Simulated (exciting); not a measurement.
# The N K edge of GaN from the Bethe–Salpeter equation

GaN (space group F4̄3m, No. 216); a = 4.507 Å. The absorbing N atom has four Ga at 1.95 Å as nearest neighbours. The N K edge comes from the Bethe–Salpeter equation on LDA bands in exciting, an all-electron program, with 11 empty bands on 6 × 6 × 6 k-points and a Lorentzian half width of 0.45 eV. The curves differ in how much of the interaction between the excited electron and the core hole they keep.

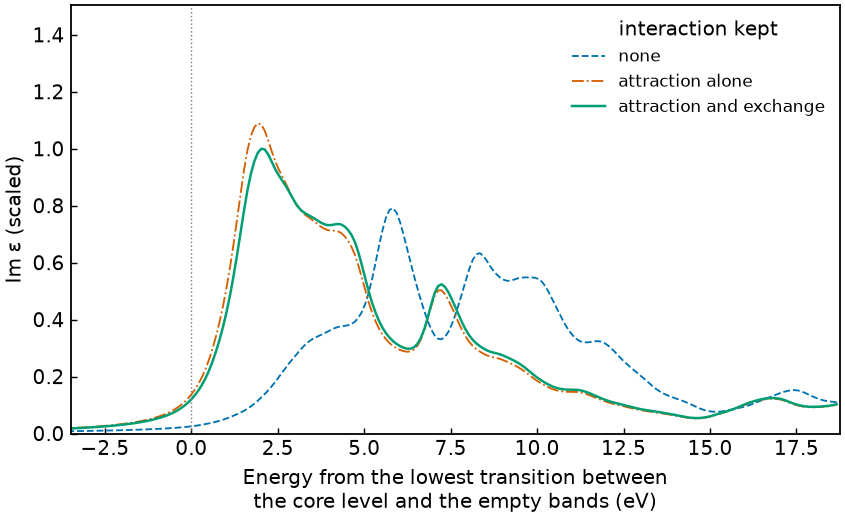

In the range drawn the curve without any interaction is highest at 5.8 eV, the one with the full interaction at 2.1 eV. Of the absorption drawn, the part below 3 eV rises from 6 to 33 %: the attraction between the electron and the hole moves weight down. The first bright line lies 0.5 eV above the plot's zero. On 216 k-points such energies aren't converged. The exchange part pushes the other way: without it the part below 3 eV would be 36 %. The cell comes from a calculation, not from diffraction.

Wall times in the study that this comes from, which may hold more runs than are used here (exciting, LDA, LAPW, GaN, 2 atoms, k-mesh 6×6×6), on shared hosts:

| run | empty bands | hardware | runs | wall time |
| --- | --- | --- | --- | --- |
| SCF | – | 2 MPI ranks of Arm Neoverse V2 | 2 | 15 s each |
| core-level BSE | 11 | 2 MPI ranks of Arm Neoverse V2 | 1 | 19 min |
| independent-particle core spectrum, from stored matrix elements | 11 | 2 threads of Arm Neoverse V2 | 1 | 1.5 s |
| core-level BSE without exchange, from stored matrix elements | 11 | 2 threads of Arm Neoverse V2 | 1 | 74 s |

Each time is that of one step. Some steps read the files of earlier runs, which need not all be listed here.
